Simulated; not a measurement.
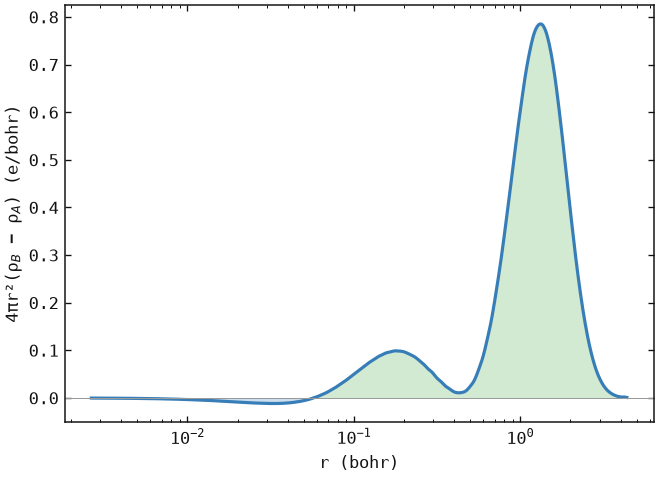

Two charge states of potassium were computed: K³⁺ in [Ne] 3s2 3p4 (open shells shared over both j by 2j + 1); K⁴⁺ in [Ne] 3s2 3p3 (open shells shared over both j by 2j + 1). Level of theory: Dirac Kohn-Sham, PBE, spin-unpolarised, spherical densities, finite nucleus. Computed with the in-house radial solver.

The plot shows the radial density of run B less that of run A; on the logarithmic r axis, areas aren't charges.

**Assign A and B and describe the change of the density.**

A is K⁴⁺ in [Ne] 3s2 3p3 (open shells shared over both j by 2j + 1); B is K³⁺ in [Ne] 3s2 3p4 (open shells shared over both j by 2j + 1). B holds 1.0 electrons more than A where the difference is positive (most at r = 1.3 bohr) and hardly less anywhere, a net change of +1. The energy of B less that of A is −63.0 eV.

Two timed runs behind this needed 0.06 s of wall time each, on one thread (processor not recorded).
